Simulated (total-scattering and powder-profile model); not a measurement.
# Distances between atoms in Sr₂CuO₃: the function G(r)

Sr₂CuO₃ in the orthorhombic space group Immm, a = 3.485 Å, b = 3.912 Å and c = 12.688 Å. The reduced pair distribution function G(r) below was computed from this structure for X-rays, with data up to Q = 25 Å⁻¹.

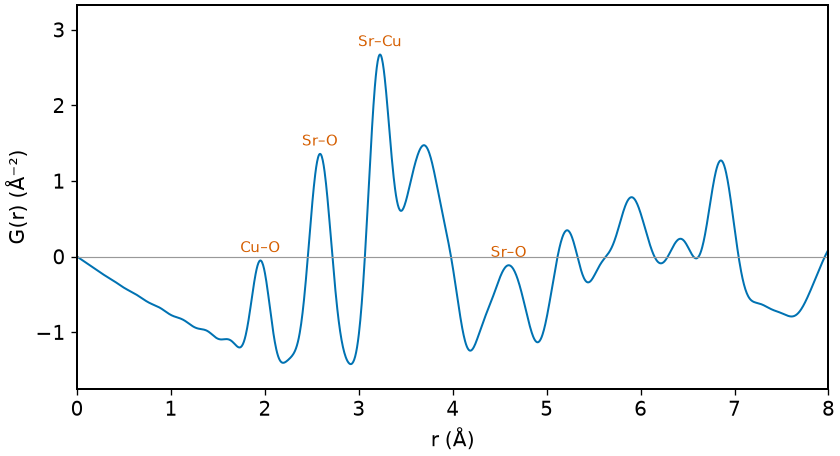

The first peak, at 1.95 Å, comes from Cu–O pairs: in the structure Cu has four O neighbours at 1.96 Å. Next come Sr–O pairs at 2.52 to 2.62 Å. The crystal is a sphere 12 Å across. Pairs farther apart than that don't exist, so G(r) dies out towards it. With X-rays a pair counts by the product of its electrons: Sr–Sr weighs 23 times as much as O–O.
